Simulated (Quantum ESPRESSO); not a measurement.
## B K ELNES/XANES of BN (P6_3/mmc) from DFT

Aim: the near-edge shape at the B K edge of BN (P6_3/mmc), and what the core hole does to it.

Main program and level: Quantum ESPRESSO 7.5; X-ray absorption near-edge structure, plane-wave PAW LDA, one-electron final states by a Lanczos continued fraction.

An experiment to compare with: “Outstanding Thermal Conductivity of Single Atomic Layer Isotope-Modified Boron Nitride” (2020, arxiv:2008.00443). The in-plane thermal conductivity of suspended one- to three-layer hexagonal boron nitride enriched in boron-10 or boron-11 was measured near room temperature by the optothermal Raman technique. Raman, X-ray absorption and electron diffraction were used to characterise the exfoliated sheets and their parent crystals. It reports B K-edge features by NEXAFS at 55 deg incidence on isotopically pure and natural BN, same position in all; the values are set beside the results at the end.

Most raw output is cut from this account.

The database entry behind the starting cell differs from later determinations by our own check (about 0.3 % short, minor phase), so it need not match the best structure at ambient conditions.

### Step 1. Starting point

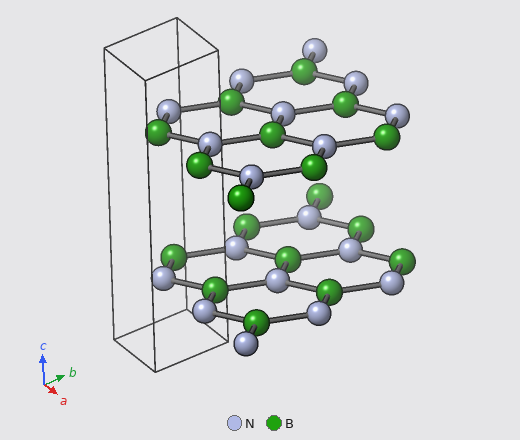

The starting structure, seen from a free direction (nitrogen light blue, boron green). 3×3×1 cells are drawn.

### Step 2. The field without a hole

A plain self-consistent run shows whether there is a gap, which decides the set-up of the core-hole run.

scf.in reads:

```
&control
   calculation='scf', prefix='x', pseudo_dir='../pp', outdir='tmp', tprnfor=.true.
/
&system
   ibrav=0, nat=4, ntyp=3, nbnd=12
   ecutwfc=57, ecutrho=370
   occupations='smearing', smearing='mv', degauss=0.015
/
&electrons
   conv_thr=4.0e-08, electron_maxstep=120
   mixing_beta=0.5
/
ATOMIC_SPECIES
N 1.0 N.lda-n-kjpaw.UPF
B3 1.0 B.lda-n-kjpaw.UPF
B 1.0 B.lda-n-kjpaw.UPF
CELL_PARAMETERS angstrom
  2.49824000 0.00000000 0.00000000
  -1.24912000 2.16353930 0.00000000
  0.00000000 0.00000000 6.63570000
ATOMIC_POSITIONS crystal
N    0.66666667 0.33333333 0.25000000
N    0.33333333 0.66666667 0.75000000
B3   0.66666667 0.33333333 0.75000000
B    0.33333333 0.66666667 0.25000000
K_POINTS automatic
12 12 4 0 0 0
```

N.lda-n-kjpaw.ld1.in reads:

```
&input
   title='N', zed=7., rel=1, iswitch=3, dft='PZ',
   config='[He] 2s2 2p3'
/
&inputp
   file_pseudopw='N.lda-n-kjpaw.UPF', author='',
   lpaw=.true.,
   pseudotype=3,
   lloc=-1,
   rcloc=1.2,
   which_augfun='PSQ',
   rmatch_augfun_nc=.true.,
   nlcc=.true.,
   new_core_ps=.true.,
   rcore=0.7,
   tm=.true.,
   lgipaw_reconstruction=.true., use_paw_as_gipaw=.true.
/
4
2S  1  0  2.00  0.00  1.00  1.30  0.0
2S  1  0  0.00  2.00  1.00  1.30  0.0
2P  2  1  3.00  0.00  0.90  1.35  0.0
2P  2  1  0.00  0.05  0.90  1.35  0.0
```

B.lda-n-kjpaw.ld1.in reads:

```
&input
   title='B', zed=5., rel=1, iswitch=3, dft='PZ',
   config='[He] 2s2 2p1'
/
&inputp
   file_pseudopw='B.lda-n-kjpaw.UPF', author='',
   lpaw=.true.,
   pseudotype=3,
   lloc=-1,
   rcloc=1.2,
   which_augfun='PSQ',
   rmatch_augfun_nc=.true.,
   nlcc=.true.,
   new_core_ps=.true.,
   rcore=0.9,
   tm=.true.,
   lgipaw_reconstruction=.true., use_paw_as_gipaw=.true.
/
4
2S  1  0  2.00  0.00  1.00  1.20  0.0
2S  1  0  0.00  3.00  1.00  1.20  0.0
2P  2  1  1.00  0.00  1.00  1.40  0.0
2P  2  1  0.00  1.50  1.00  1.40  0.0
```

Run with:

```sh
> OMP_NUM_THREADS=1 mpirun --oversubscribe --bind-to none -np 8 pw.x -nk 8 -in scf.in > scf.out
```

Elapsed: 3 s, on 8 MPI ranks of Arm Neoverse V2, shared host; peak memory 0.06 GiB; 23 s of CPU time.

Absorbing atoms carry a label of their own (element plus a letter or digit), as the spectrum program needs them as separate species.

The mesh shows a gap of 4.10 eV, so the hole is first treated in a charged cell, without the excited electron.

### Step 3. Spectrum without a core hole, B atom 3

This cheap baseline ignores the attraction of the hole: it shows the absorber's empty states as they are in the ground state.

The absorber has 3 N at 1.44 Å (trigonal planar, site symmetry -6m2).

xspectra.in reads:

```
&input_xspectra
   calculation='xanes_dipole', edge='K'
   prefix='x', outdir='tmp', xiabs=2, xe0=6.5363
   xonly_plot=.false., x_save_file='xanes.sav'
   xniter=3000, xcheck_conv=20, xerror=0.005
   xcoordcrys=.false., xepsilon(1)=1, xepsilon(2)=0, xepsilon(3)=0
/
&plot
   xnepoint=413, xemin=-10, xemax=45, terminator=.true., cut_occ_states=.true.
   xgamma=0.4
/
&pseudos
   filecore='../B.wfc'
/
&cut_occ
   cut_desmooth=0.1, cut_stepl=0.05, cut_stepu=0.05, cut_ierror=1e-5
/
10 10 4 0 0 0
```

Run with:

```sh
> OMP_NUM_THREADS=1 mpirun --oversubscribe --bind-to none -np 8 xspectra.x -nk 8 -in xspectra.in > xspectra.out
```

It took 19 s on 8 MPI ranks; peak memory 0.07 GiB; 2.5 min of CPU time.

The B K spectrum, B atom 3, no core hole (energy from the lowest empty level; intensity scaled to a mean of 1 over the first 20 eV; the points at xe0, where the cut of filled states can leave a spike, are interpolated; polarised curves are means over the symmetry-equivalent atoms):

```tsv
E (eV)	isotropic	ε ⊥ c	ε ∥ c
-2.0	0.06	0.02	0.14
-0.5	0.20	0.02	0.56
1.0	1.09	0.03	3.21
2.5	0.66	0.05	1.89
4.0	0.37	0.09	0.93
5.5	0.48	0.28	0.87
7.0	1.30	1.36	1.17
8.5	1.49	1.52	1.44
10.0	0.92	0.91	0.93
11.5	1.30	1.24	1.42
13.0	1.12	1.33	0.72
14.5	1.02	1.14	0.77
16.0	1.39	1.74	0.68
17.5	1.07	1.34	0.53
19.0	0.65	0.68	0.57
20.5	0.79	0.90	0.56
22.0	1.41	1.83	0.57
23.5	2.34	3.18	0.67
25.0	1.57	2.07	0.58
26.5	0.83	1.00	0.47
28.0	0.52	0.34	0.88
29.5	0.62	0.34	1.16
31.0	0.72	0.32	1.54
```

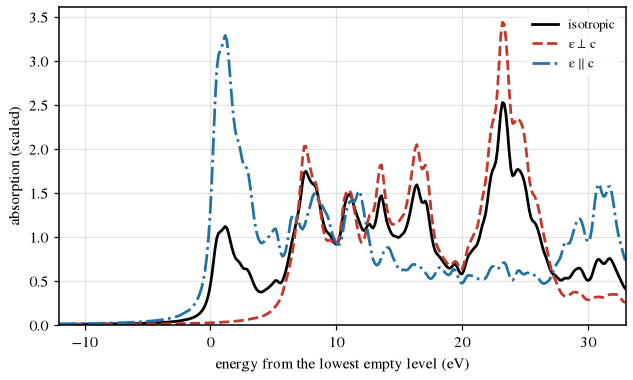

The B K edge, B atom 3, no core hole: main maxima at 7.6, 16.4 and 23.2 eV.

Main maxima below 24 eV (height): 1.2 eV (1.12), 7.6 eV (1.75), 11.0 eV (1.49), 13.6 eV (1.47), 16.4 eV (1.59) and 23.2 eV (2.53). A K edge sees empty p states; at this planar three-fold site the curve for the electric vector normal to the plane peaks at 1.2 eV, where it is mainly π* that absorbs: that direction carries over 70 % of the weight there.

### Step 4. Another broadening

The final state's lifetime shortens with energy, so measured features broaden above the edge; the saved Lanczos coefficients are redrawn with a width that grows.

xspectra_plot.in reads:

```
&input_xspectra
   calculation='xanes_dipole', edge='K'
   prefix='x', outdir='tmp', xiabs=2, xe0=6.5363
   xonly_plot=.true., x_save_file='xanes.sav'
   xniter=3000, xcheck_conv=20, xerror=0.005
   xcoordcrys=.false., xepsilon(1)=1, xepsilon(2)=0, xepsilon(3)=0
/
&plot
   xnepoint=413, xemin=-10, xemax=45, terminator=.true., cut_occ_states=.true.
   gamma_mode='variable', gamma_energy(1)=4, gamma_energy(2)=25, gamma_value(1)=0.3, gamma_value(2)=2.5
/
&pseudos
   filecore='../B.wfc'
/
&cut_occ
   cut_desmooth=0.1, cut_stepl=0.05, cut_stepu=0.05, cut_ierror=1e-5
/
10 10 4 0 0 0
```

Run with:

```sh
> OMP_NUM_THREADS=1 xspectra.x -in xspectra_plot.in > xspectra_plot.out
```

Elapsed: 6.8 s, on 1 MPI rank; peak memory 0.05 GiB.

With a Lorentzian half width 0.3 eV up to 4 eV, rising linearly to 2.5 eV at 25 eV (counted from xe0, 2.1 eV below the zero used here), the maxima are 1.2 eV (1.24), 7.7 eV (1.40), 11.0 eV (1.20), 16.0 eV (1.14) and 23.5 eV (1.29).

### Step 5. Reference energy of the supercell

The photon energy needs a difference of total energies, so the cell and mesh of the coming hole run are first run without a hole.

scf.in reads:

```
&control
   calculation='scf', prefix='x', pseudo_dir='../pp', outdir='tmp', tprnfor=.true.
/
&system
   ibrav=0, nat=16, ntyp=2, nbnd=36
   ecutwfc=57, ecutrho=370
   occupations='fixed'
/
&electrons
   conv_thr=1.6e-07, electron_maxstep=120
   mixing_beta=0.5
/
ATOMIC_SPECIES
N 1.0 N.lda-n-kjpaw.UPF
B 1.0 B.lda-n-kjpaw.UPF
CELL_PARAMETERS angstrom
  4.99648000 0.00000000 0.00000000
  -2.49824000 4.32707861 0.00000000
  0.00000000 0.00000000 6.63570000
ATOMIC_POSITIONS crystal
N    0.33333333 0.16666667 0.25000000
N    0.33333333 0.66666667 0.25000000
N    0.83333333 0.16666667 0.25000000
N    0.83333333 0.66666667 0.25000000
N    0.16666667 0.33333333 0.75000000
N    0.16666667 0.83333333 0.75000000
N    0.66666667 0.33333333 0.75000000
N    0.66666667 0.83333333 0.75000000
B    0.33333333 0.16666667 0.75000000
B    0.33333333 0.66666667 0.75000000
B    0.83333333 0.16666667 0.75000000
B    0.83333333 0.66666667 0.75000000
B    0.16666667 0.33333333 0.25000000
B    0.16666667 0.83333333 0.25000000
B    0.66666667 0.33333333 0.25000000
B    0.66666667 0.83333333 0.25000000
K_POINTS automatic
4 4 3 0 0 0
```

Run with:

```sh
> OMP_NUM_THREADS=1 mpirun --oversubscribe --bind-to none -np 8 pw.x -nk 8 -in scf.in > scf.out
```

Wall time 10 s (8 MPI ranks); peak memory 0.15 GiB; 83 s of CPU time.

Reference energy: -17221.710 eV with the cores included.

### Step 6. The atom with a core hole

The frozen core must hold the hole, so the absorber gets a data set of its own.

B.lda-n-kjpaw-1sch.ld1.in reads:

```
&input
   title='B', zed=5., rel=1, iswitch=3, dft='PZ',
   config='1s1 2s2 2p1'
/
&inputp
   file_pseudopw='B.lda-n-kjpaw-1sch.UPF', author='',
   lpaw=.true.,
   pseudotype=3,
   lloc=-1,
   rcloc=1.2,
   which_augfun='PSQ',
   rmatch_augfun_nc=.true.,
   nlcc=.true.,
   new_core_ps=.true.,
   rcore=0.9,
   tm=.true.,
   zval=4,
   lgipaw_reconstruction=.true., use_paw_as_gipaw=.true.
/
4
2S  1  0  2.00  0.00  1.00  1.20  0.0
2S  1  0  0.00  3.00  1.00  1.20  0.0
2P  2  1  1.00  0.00  1.00  1.40  0.0
2P  2  1  0.00  1.50  1.00  1.40  0.0
```

Run with:

```sh
> ld1.x < B.lda-n-kjpaw-1sch.ld1.in > B.lda-n-kjpaw-1sch.ld1.out
```

It took 0.62 s on 1 MPI rank; peak memory 0.12 GiB.

### Step 7. Supercell with FCH, B atom 3

The holes are 5.0 Å apart. The excited electron is left out and a uniform background balances the charge.

scf.in: that of step 5 with these lines changed.

```diff
@@ -4,5 +4,6 @@
 &system
-   ibrav=0, nat=16, ntyp=2, nbnd=36
+   ibrav=0, nat=16, ntyp=3, nbnd=36
    ecutwfc=57, ecutrho=370
    occupations='fixed'
+   tot_charge=1
 /
@@ -14,2 +15,3 @@
 N 1.0 N.lda-n-kjpaw.UPF
+B0 1.0 B.lda-n-kjpaw-1sch.UPF
 B 1.0 B.lda-n-kjpaw.UPF
@@ -28,3 +30,3 @@
 N    0.66666667 0.83333333 0.75000000
-B    0.33333333 0.16666667 0.75000000
+B0   0.33333333 0.16666667 0.75000000
 B    0.33333333 0.66666667 0.75000000
```

Run with:

```sh
> OMP_NUM_THREADS=1 mpirun --oversubscribe --bind-to none -np 8 pw.x -nk 8 -in scf.in > scf.out
```

Run time: 6.2 s. Hardware: 8 MPI ranks; peak memory 0.14 GiB; 48 s of CPU time.

Energy with the hole: -17035.471 eV, cores included.

### Step 8. Spectrum with FCH, B atom 3

The Lanczos recursion gives the spectrum without computing empty bands; each polarisation needs a run of its own on the full k mesh. xe0 is set between filled and empty states, and states below it are cut. The file of filecore holds the core orbital, taken from the hole-free data set.

xspectra.in: that of step 3 with these lines changed.

```diff
@@ -2,3 +2,3 @@
    calculation='xanes_dipole', edge='K'
-   prefix='x', outdir='tmp', xiabs=2, xe0=6.5363
+   prefix='x', outdir='tmp', xiabs=2, xe0=5.6309
    xonly_plot=.false., x_save_file='xanes.sav'
@@ -17,2 +17,2 @@
 /
-10 10 4 0 0 0
+5 5 4 0 0 0
```

xspectra_1.in, as its differences from xspectra.in of step 8:

```diff
@@ -5,3 +5,3 @@
    xniter=3000, xcheck_conv=20, xerror=0.005
-   xcoordcrys=.false., xepsilon(1)=1, xepsilon(2)=0, xepsilon(3)=0
+   xcoordcrys=.false., xepsilon(1)=0, xepsilon(2)=0, xepsilon(3)=1
 /
```

Run with:

```sh
> OMP_NUM_THREADS=1 mpirun --oversubscribe --bind-to none -np 8 xspectra.x -nk 8 -in xspectra.in > xspectra.out
```

Elapsed: 67 s, on 8 MPI ranks; peak memory 0.12 GiB; 8.9 min of CPU time.

The B K spectrum, B atom 3, full core hole (charged cell) (energy from the lowest empty level; intensity scaled to a mean of 1 over the first 20 eV; the points at xe0, where the cut of filled states can leave a spike, are interpolated; polarised curves are means over the symmetry-equivalent atoms):

```tsv
E (eV)	isotropic	ε ⊥ c	ε ∥ c
-2.0	0.09	0.02	0.22
-0.5	0.45	0.03	1.30
1.0	2.33	0.05	6.90
2.5	0.26	0.08	0.63
4.0	0.40	0.19	0.83
5.5	0.90	1.12	0.46
7.0	2.19	3.06	0.44
8.5	1.75	2.20	0.84
10.0	1.13	1.27	0.86
11.5	0.92	1.12	0.52
13.0	0.97	1.13	0.64
14.5	0.81	0.90	0.63
16.0	1.19	1.57	0.42
17.5	0.74	0.89	0.45
19.0	0.36	0.35	0.39
20.5	0.58	0.58	0.58
22.0	1.06	1.40	0.37
23.5	1.12	1.50	0.36
25.0	0.67	0.61	0.78
26.5	0.37	0.36	0.39
28.0	0.31	0.21	0.51
29.5	0.31	0.14	0.64
31.0	0.33	0.11	0.77
```

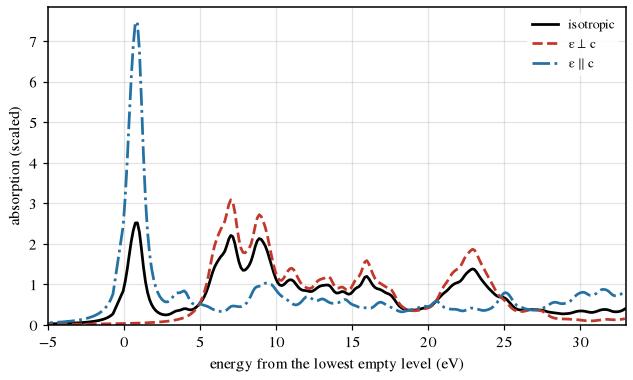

The B K edge, B atom 3, full core hole (charged cell): main maxima at 0.9, 7.0 and 8.9 eV.

Main maxima below 24 eV (height): 0.9 eV (2.52), 7.0 eV (2.21), 8.9 eV (2.13), 10.9 eV (1.11), 16.0 eV (1.20) and 22.9 eV (1.38). A K edge sees empty p states; at this planar three-fold site the curve for the electric vector normal to the plane peaks at 0.9 eV, where it is mainly π* that absorbs: that direction carries over 70 % of the weight there.

The hole costs E(hole) − E(ground) = 186.24 eV, and the lowest empty level of the hole cell lies at 5.96 eV, which puts the zero at 192.20 eV. One term is added: -5.56 eV, since the hole is spin-paired here and a spin-polarised one costs that much less in the free atom (computed apart). The photon energy is then 186.64 eV. The functional and the charged cell's background leave an error in such absolute values: in the free atom LDA prices this hole 2.2 eV below PBE (computed apart), and PBE is itself good to a few eV.

### Step 9. Another broadening

xspectra_plot.in: that of step 4 with these lines changed.

```diff
@@ -2,3 +2,3 @@
    calculation='xanes_dipole', edge='K'
-   prefix='x', outdir='tmp', xiabs=2, xe0=6.5363
+   prefix='x', outdir='tmp', xiabs=2, xe0=5.6309
    xonly_plot=.true., x_save_file='xanes.sav'
@@ -17,2 +17,2 @@
 /
-10 10 4 0 0 0
+5 5 4 0 0 0
```

Run with:

```sh
> OMP_NUM_THREADS=1 xspectra.x -in xspectra_plot.in > xspectra_plot.out
```

Run time: 3 s. Hardware: 1 MPI rank; peak memory 0.05 GiB.

With a Lorentzian half width 0.3 eV up to 4 eV, rising linearly to 2.5 eV at 25 eV (counted from xe0, 0.3 eV below the zero used here), the maxima are 0.9 eV (3.02), 7.0 eV (1.85), 8.9 eV (1.68) and 22.5 eV (0.80).

### Step 10. Spectrum with FCH, other settings, B atom 3

Another set-up is tried: k mesh from sound to 1×1×1.

xspectra.in: that of step 8 with these lines changed.

```diff
@@ -17,2 +17,2 @@
 /
-5 5 4 0 0 0
+1 1 1 0 0 0
```

Run with:

```sh
> OMP_NUM_THREADS=1 mpirun --oversubscribe --bind-to none -np 8 xspectra.x -in xspectra.in > xspectra.out
```

Run time: 2.3 s. Hardware: 8 MPI ranks; peak memory 0.06 GiB; 17 s of CPU time.

The run finished. A setting was moved off its sound value on purpose, so it serves as a test and not as the result.

The fault put into the input: the spectrum is summed over the zone centre alone.

The scaled spectrum changes by 93 % r.m.s. Another feature, at 6.5 eV (4.00), becomes the highest below 16 eV; the one at 0.9 eV (2.52) is now at 0.1 eV (3.18).

```tsv
E (eV)	first run	this run
-2.0	0.09	0.13
-0.5	0.45	1.47
1.0	2.33	0.52
2.5	0.26	0.15
4.0	0.40	0.23
5.5	0.90	0.70
7.0	2.19	1.61
8.5	1.75	1.07
10.0	1.13	0.40
11.5	0.92	0.55
13.0	0.97	0.82
14.5	0.81	0.44
16.0	1.19	1.47
17.5	0.74	1.41
19.0	0.36	0.36
20.5	0.58	0.80
22.0	1.06	0.20
23.5	1.12	0.94
25.0	0.67	0.50
26.5	0.37	0.43
28.0	0.31	0.16
29.5	0.31	0.07
31.0	0.33	0.15
```

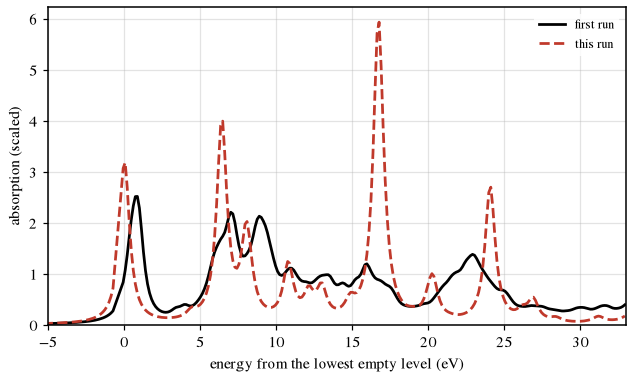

This run beside the first core-hole run.

### Step 11. Supercell with XCH, B atom 3

The holes are 5.0 Å apart. The excited electron is kept in the cell, where it fills the lowest empty states and screens the hole.

Changed against the first core-hole run: core hole to XCH.

scf.in: that of step 7 with these lines changed.

```diff
@@ -4,6 +4,5 @@
 &system
-   ibrav=0, nat=16, ntyp=3, nbnd=36
+   ibrav=0, nat=16, ntyp=3, nbnd=40
    ecutwfc=57, ecutrho=370
-   occupations='fixed'
-   tot_charge=1
+   occupations='smearing', smearing='gaussian', degauss=0.003
 /
```

Run with:

```sh
> OMP_NUM_THREADS=1 mpirun --oversubscribe --bind-to none -np 8 pw.x -nk 8 -in scf.in > scf.out
```

Elapsed: 6.4 s, on 8 MPI ranks; peak memory 0.14 GiB; 50 s of CPU time.

Energy with the hole: -17028.336 eV, cores included.

### Step 12. Spectrum with XCH, B atom 3

Changed against the first core-hole run: core hole to XCH.

xspectra.in: that of step 10 with these lines changed.

```diff
@@ -2,3 +2,3 @@
    calculation='xanes_dipole', edge='K'
-   prefix='x', outdir='tmp', xiabs=2, xe0=5.6309
+   prefix='x', outdir='tmp', xiabs=2, xe0=5.8287
    xonly_plot=.false., x_save_file='xanes.sav'
@@ -17,2 +17,2 @@
 /
-1 1 1 0 0 0
+5 5 4 0 0 0
```

Run with:

```sh
> OMP_NUM_THREADS=1 mpirun --oversubscribe --bind-to none -np 8 xspectra.x -nk 8 -in xspectra.in > xspectra.out
```

Elapsed: 71 s, on 8 MPI ranks; peak memory 0.12 GiB.

```tsv
E (eV)	first run	this run
-2.0	0.09	0.08
-1.0	0.20	0.17
0.0	0.92	0.76
1.0	2.33	2.11
2.0	0.40	0.46
3.0	0.26	0.41
4.0	0.40	0.38
5.0	0.53	0.45
6.0	1.46	1.06
7.0	2.19	2.13
8.0	1.37	1.51
9.0	2.11	1.83
10.0	1.13	1.19
11.0	1.11	1.20
12.0	0.84	1.11
13.0	0.97	0.90
14.0	0.79	0.80
15.0	0.81	0.89
16.0	1.19	1.09
17.0	0.84	1.02
18.0	0.51	0.56
19.0	0.36	0.39
20.0	0.43	0.51
21.0	0.77	0.64
22.0	1.06	1.15
23.0	1.37	1.44
24.0	0.90	0.97
25.0	0.67	0.48
26.0	0.37	0.52
27.0	0.38	0.40
28.0	0.31	0.31
29.0	0.28	0.37
30.0	0.34	0.39
31.0	0.33	0.33
32.0	0.35	0.47
```

Against the first run the r.m.s. difference is 13 %. The highest intensity below 16 eV goes from 0.9 eV (2.52) to 0.9 eV (2.25).

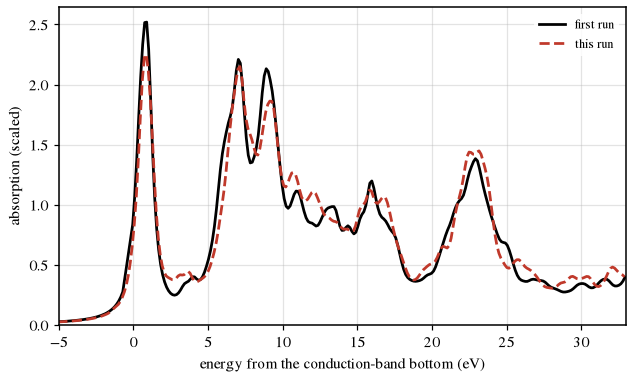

The effect of the change (core hole to XCH).

The photon energy of the zero moves by +1.18 eV.

### Step 13. Cell without a hole, the energy reference

The cell and mesh change for the next run, so it gets a reference energy of its own.

scf.in reads:

```
&control
   calculation='scf', prefix='x', pseudo_dir='../pp', outdir='tmp', tprnfor=.true.
/
&system
   ibrav=0, nat=4, ntyp=2, nbnd=12
   ecutwfc=57, ecutrho=370
   occupations='fixed'
/
&electrons
   conv_thr=4.0e-08, electron_maxstep=120
   mixing_beta=0.5
/
ATOMIC_SPECIES
N 1.0 N.lda-n-kjpaw.UPF
B 1.0 B.lda-n-kjpaw.UPF
CELL_PARAMETERS angstrom
  2.49824000 0.00000000 0.00000000
  -1.24912000 2.16353930 0.00000000
  0.00000000 0.00000000 6.63570000
ATOMIC_POSITIONS crystal
N    0.66666667 0.33333333 0.25000000
N    0.33333333 0.66666667 0.75000000
B    0.66666667 0.33333333 0.75000000
B    0.33333333 0.66666667 0.25000000
K_POINTS automatic
8 8 3 0 0 0
```

Run with:

```sh
> OMP_NUM_THREADS=1 mpirun --oversubscribe --bind-to none -np 8 pw.x -nk 8 -in scf.in > scf.out
```

The job ended after 1.8 s (8 MPI ranks; peak memory 0.06 GiB; 13 s of CPU time).

[end of part 1 of 2]

[Logs are printed without paths, hosts, clocks, repeated set-up lines and the standing remarks that a program may print on its own settings, such as how far it seeks lower states.]

[Hosts, paths, dates, database ids (printed as entryN), source tags and the programs' standing remarks are cut or masked in the printed files.]

[Lists of maxima count a maximum above −3 eV only where it reaches 4 % of the highest in the window and stands out from its surroundings by 2 % of it (1.5 % where it reaches 55 %); shoulders and weaker maxima are passed over, and of the rest the first, up to two pre-edge ones and the few strongest are named.]
